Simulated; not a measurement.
# K2MoO4 (C2/m): V_O (site 2), q = 0

Wanted: the geometry of V_O (site 2) at charge 0 in K2MoO4 (C2/m), and the states that it brings. We take a cell of 56 host atoms with 1 O taken out.

Calculated with an electronic-structure code; plane-wave PAW DFT, PBEsol; relaxation and single points of a defect supercell.

## Step 1: Set-up

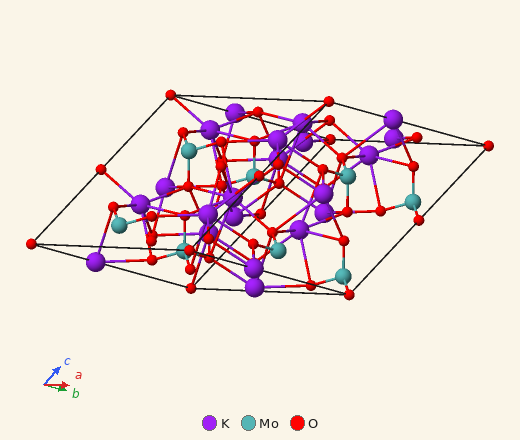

The starting structure, seen from a free direction (potassium purple, molybdenum teal, oxygen red). Bonds to atoms that aren't drawn are left out. Some periodic images of atoms are drawn too.

The cell holds 55 atoms: 16 K, 8 Mo and 31 O. Its edges and angles: a = 9.638 Å, b = 11.282 Å, c = 13.703 Å, α = 44.1°, β = 91.4°, γ = 81.4°. It derives from K2MoO4 (space group C2/m). Nearest the centre at fractional (0.637, 0.725, 0.363): Mo23 at 1.77 Å, K15 at 2.65 Å, K11 at 2.75 Å, O36 at 2.90 Å, O29 at 2.90 Å, O54 at 2.94 Å, K5 at 3.19 Å, K8 at 3.19 Å.

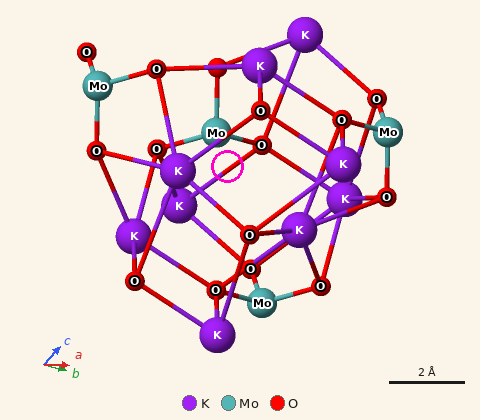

The atoms within 5 Å of the centre. A ring marks the centre wherever it is empty.

Known beforehand: the electronic dielectric constant, (2.71, 2.75, 2.72), and the static one, principal values (5.40, 6.49, 13.84), from a response run on this crystal (DFPT, PBEsol) at that run's own cell.

The cell's shortest repeat is 9.6 Å.

## Step 2: Relaxing the atoms, PBEsol

Random displacements of about 0.05 Å break the site symmetry at the start, so that the relaxation can reach a distorted minimum if there is one. Forces are taken at one point at (¼, ¼, ¼).

The input, q0.relax/input.yaml:

```yaml
crystal:
  lattice:
    - [-3.24276049, 6.0559037, 6.76040207]
    - [9.04886798, 0.0, 6.73828767]
    - [12.29162847, 6.0559037, -0.0221144]
  atoms:
    - { symbol: K, position: [0.13761593, 0.62723073, 0.36238407] }
    - { symbol: K, position: [0.13761593, 0.62723073, 0.86238407] }
    - { symbol: K, position: [0.63761593, 0.12723073, 0.36238407] }
    - { symbol: K, position: [0.63761593, 0.12723073, 0.86238407] }
    - { symbol: K, position: [0.36238407, 0.87276927, 0.13761593] }
    - { symbol: K, position: [0.36238407, 0.87276927, 0.63761593] }
    - { symbol: K, position: [0.86238407, 0.37276927, 0.13761593] }
    - { symbol: K, position: [0.86238407, 0.37276927, 0.63761593] }
    - { symbol: K, position: [0.20372179, 0.04731594, 0.29627821] }
    - { symbol: K, position: [0.20372179, 0.04731594, 0.79627821] }
    - { symbol: K, position: [0.70372179, 0.54731594, 0.29627821] }
    - { symbol: K, position: [0.70372179, 0.54731594, 0.79627821] }
    - { symbol: K, position: [0.29627821, 0.45268406, 0.20372179] }
    - { symbol: K, position: [0.29627821, 0.45268406, 0.70372179] }
    - { symbol: K, position: [0.79627821, 0.95268406, 0.20372179] }
    - { symbol: K, position: [0.79627821, 0.95268406, 0.70372179] }
    - { symbol: Mo, position: [0.47504714, 0.29941831, 0.02495286] }
    - { symbol: Mo, position: [0.47504714, 0.29941831, 0.52495286] }
    - { symbol: Mo, position: [0.97504714, 0.79941831, 0.02495286] }
    - { symbol: Mo, position: [0.97504714, 0.79941831, 0.52495286] }
    - { symbol: Mo, position: [0.02495286, 0.20058169, 0.47504714] }
    - { symbol: Mo, position: [0.02495286, 0.20058169, 0.97504714] }
    - { symbol: Mo, position: [0.52495286, 0.70058169, 0.47504714] }
    - { symbol: Mo, position: [0.52495286, 0.70058169, 0.97504714] }
    - { symbol: O, position: [0.41436176, 0.51096924, 0.34694589] }
    - { symbol: O, position: [0.41436176, 0.51096924, 0.84694589] }
    - { symbol: O, position: [0.91436176, 0.01096924, 0.34694589] }
    - { symbol: O, position: [0.91436176, 0.01096924, 0.84694589] }
    - { symbol: O, position: [0.34694589, 0.72772311, 0.41436176] }
    - { symbol: O, position: [0.34694589, 0.72772311, 0.91436176] }
    - { symbol: O, position: [0.84694589, 0.22772311, 0.41436176] }
    - { symbol: O, position: [0.84694589, 0.22772311, 0.91436176] }
    - { symbol: O, position: [0.08563824, 0.98903076, 0.15305411] }
    - { symbol: O, position: [0.08563824, 0.98903076, 0.65305411] }
    - { symbol: O, position: [0.58563824, 0.48903076, 0.15305411] }
    - { symbol: O, position: [0.58563824, 0.48903076, 0.65305411] }
    - { symbol: O, position: [0.15305411, 0.77227689, 0.08563824] }
    - { symbol: O, position: [0.15305411, 0.77227689, 0.58563824] }
    - { symbol: O, position: [0.65305411, 0.27227689, 0.08563824] }
    - { symbol: O, position: [0.65305411, 0.27227689, 0.58563824] }
    - { symbol: O, position: [0.13656592, 0.22467252, 0.36343408] }
    - { symbol: O, position: [0.13656592, 0.22467252, 0.86343408] }
    - { symbol: O, position: [0.63656592, 0.72467252, 0.86343408] }
    - { symbol: O, position: [0.36343408, 0.27532748, 0.13656592] }
    - { symbol: O, position: [0.36343408, 0.27532748, 0.63656592] }
    - { symbol: O, position: [0.86343408, 0.77532748, 0.13656592] }
    - { symbol: O, position: [0.86343408, 0.77532748, 0.63656592] }
    - { symbol: O, position: [0.47534799, 0.14239928, 0.02465201] }
    - { symbol: O, position: [0.47534799, 0.14239928, 0.52465201] }
    - { symbol: O, position: [0.97534799, 0.64239928, 0.02465201] }
    - { symbol: O, position: [0.97534799, 0.64239928, 0.52465201] }
    - { symbol: O, position: [0.02465201, 0.35760072, 0.47534799] }
    - { symbol: O, position: [0.02465201, 0.35760072, 0.97534799] }
    - { symbol: O, position: [0.52465201, 0.85760072, 0.47534799] }
    - { symbol: O, position: [0.52465201, 0.85760072, 0.97534799] }
  host:
    repeats: [1, 1, 1]
    atoms:
      - { symbol: K, position: [0.13761593, 0.62723073, 0.36238407] }
      - { symbol: K, position: [0.13761593, 0.62723073, 0.86238407] }
      # ... 54 more atoms of the perfect host
basis:
  ecutwfc: 420
  xc_grid: 2
hamiltonian:
  xc: pbesol
kpoints:
  mp_grid: { grid: [1, 1, 1], shift: [0.25, 0.25, 0.25] }
scf:
  occupations: { method: fixed }
  max_iter: 60
output:
  forces: true
  charged_corrections:
    epsilon: [2.71, 2.75, 2.72]
    static_epsilon: [[6.43, 0.0, -0.24], [0.0, 13.84, 0.0], [-0.24, 0.0, 5.46]]
    defect_position: [0.636566, 0.724673, 0.363434]
relax:
  f_tol: 0.02
  max_steps: 80
  random_displacement: { amplitude: 0.05, seed: 2633 }
checkpoint:
  write: "../q0.relax.run"
  compress: false
  write_wavefunctions: true
  write_every: 100000
```

Started as:

```bash
dft run input.yaml --threads 4 --pin off --max-ram 7536MiB --backend cpu --events-out ev --progress --plain --runs-dir out
```

Numbers of over 12 decimals in the logs are rounded to 6 here.

What it wrote:

```text
[... repeated set-up lines and file paths are left out, and long positions are rounded to six places ...]
Engine: dft, aarch64-unknown-linux-gnu
Pseudopotentials: kind: paw
Pseudopotential: K, paw, valence charge 9, recommended cutoff 420 eV (normal), K.paw
Pseudopotential: Mo, paw, valence charge 14, recommended cutoff 420 eV (normal), Mo.paw
Pseudopotential: O, paw, valence charge 6, recommended cutoff 420 eV (normal), O.paw
Functional definition: PBEsol
  exchange = pbesol_x
  correlation = pbesol_c
Crystal: 55 atoms, lattice volume = 1005.578 Å³
Basis set: ecut = 420 eV, 19613 PW (Γ), exchange–correlation on 144×160×192 points (8 copies of the dense FFT grid, shifted against one another)
Bands: 276, of which v1, the nominal top of the filled ones, is band 221 counted from 1 (220 counted from 0)
Symmetry: 1 space group operations
k-points: 1
Non-local potential: K, projectors of the file, l = 0: 3, l = 1: 2, l = 2: 2
Non-local potential: Mo, projectors of the file, l = 0: 3, l = 1: 2, l = 2: 2, l = 3: 1
Non-local potential: O, projectors of the file, l = 0: 2, l = 1: 2, l = 2: 1
PAW form: soft (Blöchl's): semilocal exchange-correlation on the pseudo side does not see the compensation charge
PAW frozen core: K, regenerated for the run's functional, and the local potential with it (the file was generated under x = pbe(κ = 0.804, μ = 0.219515), c = pbe(β = 0.066725))
PAW frozen core: Mo, regenerated for the run's functional, and the local potential with it (the file was generated under x = pbe(κ = 0.804, μ = 0.219515), c = pbe(β = 0.066725))
PAW frozen core: O, regenerated for the run's functional, and the local potential with it (the file was generated under x = pbe(κ = 0.804, μ = 0.219515), c = pbe(β = 0.066725))
PAW one-centre angular grid: K, 110 points (default); XC on 64 Gauss nodes
PAW one-centre angular grid: Mo, 590 points (default); XC on 64 Gauss nodes
PAW one-centre angular grid: O, 110 points (default); XC on 64 Gauss nodes
Initial density: superposition of atomic densities (neutral atoms: chi_scale 0, normalization atom), corrected by the library's trained network
Initial wavefunctions: pseudopotential atomic-orbital guess
Functional: x = pbesol(κ = 0.804, μ = 0.123457), c = pbesol(β = 0.046)
SCF iter   1: F=—  HF=-80856.629848 eV  |F-HF|=—  |Δ(HF+E_count)|=         —  Δρ=1.20e-2  dr2=1.44e0  ethr=1.77e-3  ⟨swp⟩=5.0  Hψ=868  notcnv=0  defer=53
preconditioner: auto → Resta (q_TF=auto, 2.379 Å⁻¹)  ε∞=4.0  [insulator: Δε(μ)=1.299 eV  Ē_g=12.678 eV  n_scr=232 (ndim 8)  ℏωp=21.8 eV  f_vac=0.108  ε∞_Penn≈4.0]
SCF iter   2: F=—  HF=-80856.420715 eV  |F-HF|=—  |Δ(HF+E_count)|=   2.09e-1  Δρ=6.59e-3  dr2=5.66e-1  ethr=3.26e-4  ⟨swp⟩=3.0  Hψ=467  notcnv=0  defer=53
SCF iter   3: F=—  HF=-80856.330531 eV  |F-HF|=—  |Δ(HF+E_count)|=   9.02e-2  Δρ=1.61e-3  dr2=4.76e-2  ethr=1.28e-4  ⟨swp⟩=2.0  Hψ=378  notcnv=0  defer=53
SCF iter   4: F=—  HF=-80856.322458 eV  |F-HF|=—  |Δ(HF+E_count)|=   8.07e-3  Δρ=9.66e-4  dr2=1.56e-2  ethr=1.08e-5  ⟨swp⟩=3.0  Hψ=391  notcnv=0  defer=53
SCF iter   5: F=—  HF=-80856.320377 eV  |F-HF|=—  |Δ(HF+E_count)|=   2.08e-3  Δρ=5.43e-4  dr2=4.83e-3  ethr=3.53e-6  ⟨swp⟩=2.0  Hψ=489  notcnv=0  defer=53
SCF iter   6: F=—  HF=-80856.320020 eV  |F-HF|=—  |Δ(HF+E_count)|=   3.57e-4  Δρ=1.76e-4  dr2=4.99e-4  ethr=1.09e-6  ⟨swp⟩=2.0  Hψ=374  notcnv=0  defer=53
SCF iter   7: F=—  HF=-80856.320078 eV  |F-HF|=—  |Δ(HF+E_count)|=   5.76e-5  Δρ=1.58e-4  dr2=2.91e-4  ethr=1.13e-7  ⟨swp⟩=2.0  Hψ=397  notcnv=0  defer=53
SCF iter   8: F=—  HF=-80856.320068 eV  |F-HF|=—  |Δ(HF+E_count)|=   9.78e-6  Δρ=3.13e-5  dr2=1.24e-5  ethr=6.57e-8  ⟨swp⟩=2.0  Hψ=371  notcnv=0  defer=53
SCF iter   9: F=-80856.320073 eV  HF=-80856.320076 eV  |F-HF|=3.26e-6  |Δ(HF+E_count)|=   7.81e-6  Δρ=2.48e-5  dr2=6.52e-6  ethr=2.26e-9  ⟨swp⟩=4.0  Hψ=716  notcnv=0
SCF 1 converged in 9 iterations: F = -80856.320073 eV  dr2 = 6.52e-6
  greatest PAW one-centre occupation: 0.999 electrons in one spin orbital (limit 2), on the Mo atom at site 21 (counted from 0), in its partial waves of l = 0
relax step   1: F+E_penalty+E_count = -80856.32007285 eV  Δ(F+E_penalty+E_count) = +0.000e0 eV  max|allowed force component| = 4.620e0 eV/Å  Δτ_max = 0.0000 Å  (9 SCF iters, dr2 threshold 1.00e-5 eV, accepted)
[... the SCF cycles and remarks between the steps are left out from here to the last step ...]
relax step   2: F+E_penalty+E_count = -80857.74004295 eV  Δ(F+E_penalty+E_count) = -1.420e0 eV  max|allowed force component| = 6.675e-1 eV/Å  Δτ_max = 0.1945 Å  (7 SCF iters, dr2 threshold 1.00e-4 eV, accepted)
relax step   3: F+E_penalty+E_count = -80857.86299554 eV  Δ(F+E_penalty+E_count) = -1.230e-1 eV  max|allowed force component| = 2.771e-1 eV/Å  Δτ_max = 0.2000 Å  (8 SCF iters, dr2 threshold 2.79e-5 eV, accepted)
relax step   4: F+E_penalty+E_count = -80857.88207350 eV  Δ(F+E_penalty+E_count) = -1.908e-2 eV  max|allowed force component| = 1.779e-1 eV/Å  Δτ_max = 0.1176 Å  (8 SCF iters, dr2 threshold 4.80e-6 eV, accepted)
relax step   5: F+E_penalty+E_count = -80857.89254133 eV  Δ(F+E_penalty+E_count) = -1.047e-2 eV  max|allowed force component| = 3.008e-2 eV/Å  Δτ_max = 0.0469 Å  (7 SCF iters, dr2 threshold 5.45e-6 eV, accepted)
SCF iter   1: F=—  HF=-80857.896103 eV  |F-HF|=—  |Δ(HF+E_count)|=         —  Δρ=1.33e-3  dr2=1.23e-2  ethr=5.26e-5  ⟨swp⟩=5.0  Hψ=583  notcnv=0  defer=53
SCF iter   2: F=—  HF=-80857.894065 eV  |F-HF|=—  |Δ(HF+E_count)|=   2.04e-3  Δρ=7.28e-4  dr2=2.88e-3  ethr=2.78e-6  ⟨swp⟩=2.0  Hψ=437  notcnv=0  defer=52
SCF iter   3: F=—  HF=-80857.894052 eV  |F-HF|=—  |Δ(HF+E_count)|=   1.30e-5  Δρ=4.92e-4  dr2=2.70e-3  ethr=6.52e-7  ⟨swp⟩=2.0  Hψ=436  notcnv=0  defer=50
SCF iter   4: F=—  HF=-80857.893641 eV  |F-HF|=—  |Δ(HF+E_count)|=   4.11e-4  Δρ=9.44e-5  dr2=8.29e-5  ethr=6.10e-7  ⟨swp⟩=2.0  Hψ=373  notcnv=0  defer=47
SCF iter   5: F=—  HF=-80857.893900 eV  |F-HF|=—  |Δ(HF+E_count)|=   2.60e-4  Δρ=3.60e-5  dr2=1.45e-5  ethr=1.88e-8  ⟨swp⟩=2.0  Hψ=321  notcnv=0  defer=47
SCF iter   6: F=—  HF=-80857.893902 eV  |F-HF|=—  |Δ(HF+E_count)|=   1.96e-6  Δρ=2.50e-5  dr2=6.98e-6  ethr=3.28e-9  ⟨swp⟩=2.0  Hψ=402  notcnv=0  defer=47
SCF iter   7: F=—  HF=-80857.893903 eV  |F-HF|=—  |Δ(HF+E_count)|=   4.95e-7  Δρ=8.42e-6  dr2=8.19e-7  ethr=1.58e-9  ⟨swp⟩=2.0  Hψ=380  notcnv=0  defer=47
SCF iter   8: F=—  HF=-80857.893903 eV  |F-HF|=—  |Δ(HF+E_count)|=   3.26e-7  Δρ=3.23e-6  dr2=1.22e-7  ethr=1.85e-10  ⟨swp⟩=2.0  Hψ=421  notcnv=0  defer=47
SCF iter   9: F=-80857.893903 eV  HF=-80857.893903 eV  |F-HF|=1.42e-8  |Δ(HF+E_count)|=   5.89e-8  Δρ=2.10e-6  dr2=5.00e-8  ethr=2.26e-11  ⟨swp⟩=4.0  Hψ=775  notcnv=0
SCF 6 converged in 9 iterations: F = -80857.893903 eV  dr2 = 5.00e-8
relax step   6: F+E_penalty+E_count = -80857.89390322 eV  Δ(F+E_penalty+E_count) = -1.362e-3 eV  max|allowed force component| = 1.548e-2 eV/Å  Δτ_max = 0.0336 Å  (9 SCF iters, accepted)
NSCF: frozen V_eff on 1 k-points
the band table was solved once a step of the walk had ended and its energy, with any forces and stress, was formed, with the checks that follow a solve (1173 applications of the Hamiltonian). They found nothing against the state; [...]
SCF converged after 9 iterations
Free energy (F): -80857.893903 eV
Harris-Foulkes:  -80857.893903 eV  (|F-HF|=1.42e-8)
Internal energy: -80857.893903 eV  (E = F + TS)
E sigma→0 (E₀):  -80857.893903 eV
Fermi energy:    5.992153 eV
--- Per-component energies (eV) ---
  E_band       = -4250.829701
  E_kinetic    = 12968.260227
  E_local      = -36307.380729  (includes V_loc(G=0)·N_el)
  E_nonlocal   = 2857.373247
  E_hartree    = 13136.982388
  E_xc         = -5838.092626
  E_vxc        = -7322.038054  (∫ρ·V_xc dr)
  E_paw        = -42047.554254  (= ΣΔE_a)
  E_vpaw       = -2721.085700  (= ΣTr[D̂ρ^β])
  E_aug_tail   = 0.076091  (compensation charges beyond the density's cutoff)
  E_ewald      = -25632.052729
  E_core_change = 4.494482  (= ΣΔE_core)
  E_smearing   = -0.000000  (= −TS)
  E_closure    = -0.000000  (closes the sum)
  Σ components = -80857.893903   (vs F -80857.893903, Δ=0.00e0)
--- Forces (eV/Å), atoms counted from 1 ---
  atom   1  K      0.00204451    -0.00328249    -0.00051126
  atom   2  K     -0.00492873    -0.00177215    -0.00464119
  [... 2 atoms left out ...]
  atom   5  K      0.00113579    -0.00740116     0.00036729
  [... 2 atoms left out ...]
  atom   8  K      0.00243115     0.00796412    -0.00181262
  [... 2 atoms left out ...]
  atom  11  K     -0.00459775    -0.00036190     0.00105602
  [... 3 atoms left out ...]
  atom  15  K     -0.00244982     0.00186545     0.00293324
  [... 7 atoms left out ...]
  atom  23  Mo    -0.00917582    -0.00375104     0.00711130
  [... 5 atoms left out ...]
  atom  29  O      0.00499787     0.00885368     0.00107873
  [... 6 atoms left out ...]
  atom  36  O      0.00220430    -0.00932686    -0.00156985
  [... 11 atoms left out ...]
  atom  48  O     -0.00505330     0.00720731    -0.00308949
  [... 2 atoms left out ...]
  atom  51  O     -0.00471728    -0.00690671    -0.00256005
  [... 2 atoms left out ...]
  atom  54  O     -0.00060872     0.00064092    -0.00562988
  [... 1 atom left out ...]
  max |Σ_I F_I| component: 2.60e-5 eV/Å
--- Band table (eV) ---
  k-point 0: bands = ["-56.7154", "-56.7040", "-56.7028", "-56.6985", [... 268 left out ...] "11.7464", "11.8026", "11.8872", "11.9407"]
--- Relaxed structure (6 steps of the walk, 6 accepted, 0 SCFs on fresh bases) ---
  F+E_penalty+E_count = -80857.89390322 eV   max|allowed force component| = 1.548e-2 eV/Å
  atoms:
    - { symbol: K, position: [0.141972, 0.625802, 0.364603] }
    - { symbol: K, position: [0.136744, 0.625546, 0.863675] }
    [... 2 atoms left out ...]
    - { symbol: K, position: [0.355872, 0.879855, 0.129949] }
    [... 2 atoms left out ...]
    - { symbol: K, position: [0.871347, 0.364351, 0.645348] }
    [... 2 atoms left out ...]
    - { symbol: K, position: [0.703100, 0.540762, 0.298918] }
    [... 3 atoms left out ...]
    - { symbol: K, position: [0.793018, 0.951124, 0.207904] }
    [... 7 atoms left out ...]
    - { symbol: Mo, position: [0.518942, 0.710220, 0.482598] }
    [... 5 atoms left out ...]
    - { symbol: O, position: [0.358495, 0.741240, 0.395023] }
    [... 6 atoms left out ...]
    - { symbol: O, position: [0.606770, 0.493517, 0.643363] }
    [... 11 atoms left out ...]
    - { symbol: O, position: [0.476764, 0.142112, 0.023286] }
    [... 2 atoms left out ...]
    - { symbol: O, position: [0.976268, 0.641991, 0.523751] }
    [... 2 atoms left out ...]
    - { symbol: O, position: [0.520854, 0.868276, 0.479852] }
    [... 1 atom left out ...]
```

Wall time 77 s (4 threads of Arm Neoverse V1, shared host); peak memory 1.9 GiB.

The steps of the relaxation:

| step | energy less that of the first step (eV) | largest force component (eV/Å) |
| --- | --- | --- |
| 1 | 0.0000 | 4.6201 |
| 2 | -1.4200 | 0.6675 |
| 3 | -1.5429 | 0.2771 |
| 4 | -1.5620 | 0.1779 |
| 5 | -1.5725 | 0.0301 |
| 6 | -1.5738 | 0.0155 |

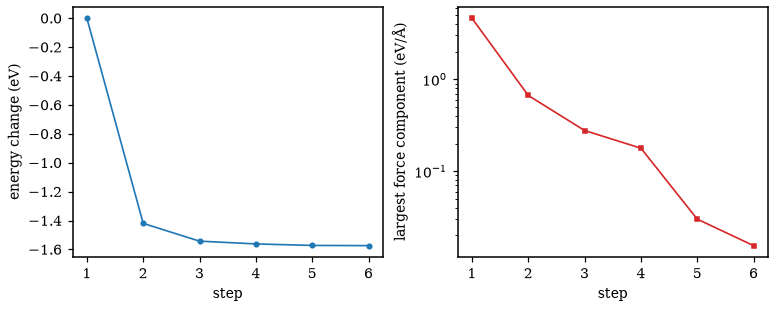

Energy and largest force along the relaxation.

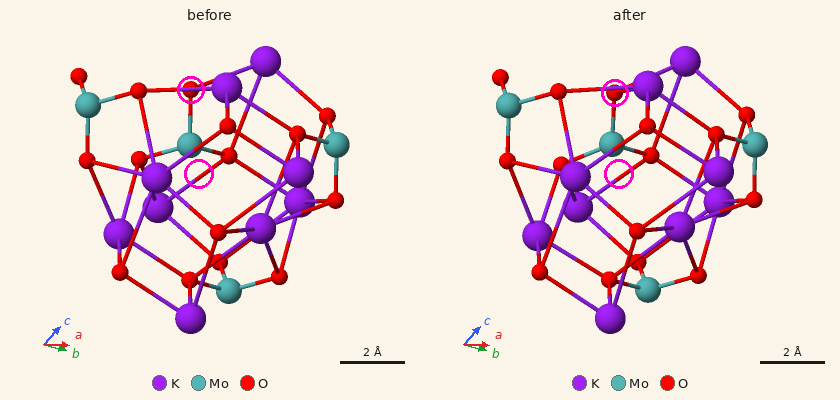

Before and after: the atoms that start within 5 Å of the centre. O36, which moves most, is ringed if it is among them. A ring with no atom in it marks the empty centre.

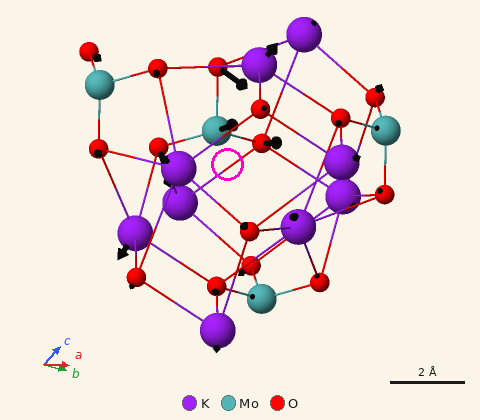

Displacements in the relaxation from the typed sites near the centre, exaggerated, the mean shift taken out; the longest in the cell stands for 0.24 Å. A ring marks the centre wherever it is empty.

The atoms that moved most (Å, from the sites as typed, ahead of the random displacement, the mean shift of all atoms taken out):

| atom | dx | dy | dz | length |
| --- | --- | --- | --- | --- |
| O36 | -0.154 | 0.064 | 0.176 | 0.243 |
| O29 | -0.160 | -0.053 | 0.172 | 0.241 |
| Mo23 | 0.192 | 0.004 | 0.027 | 0.194 |
| O54 | 0.157 | -0.001 | 0.049 | 0.164 |
| K8 | -0.017 | 0.096 | 0.006 | 0.097 |
| K5 | -0.016 | -0.091 | 0.007 | 0.093 |
| K11 | -0.032 | 0.007 | -0.046 | 0.056 |
| O45 | 0.027 | -0.009 | 0.042 | 0.051 |

The largest force component ends at 0.0155 eV/Å, within the tolerance of 0.02 eV/Å. The energy fell by 1.57 eV, counted from the randomly displaced start.

The atoms nearest to the centre after the run:

| atom | distance (Å) |
| --- | --- |
| Mo23 | 1.935 |
| K15 | 2.613 |
| O29 | 2.726 |
| O36 | 2.739 |
| K11 | 2.787 |
| O54 | 3.111 |
| K5 | 3.274 |
| K8 | 3.289 |

[end of part 1 of 2]

[Logs are printed without paths, hosts, clocks, repeated set-up lines and the standing remarks that a program may print on its own settings, such as how far it seeks lower states.]

[Hosts, paths, dates, database ids (printed as entryN), source tags and the programs' standing remarks are cut or masked in the printed files.]

[A defect's name tells the site on which it was built; relaxed atoms can leave that site.]

[For some hosts the program warned that the k-mesh of the response run may be too coarse for force constants and the static dielectric constant; such warnings are not shown here.]
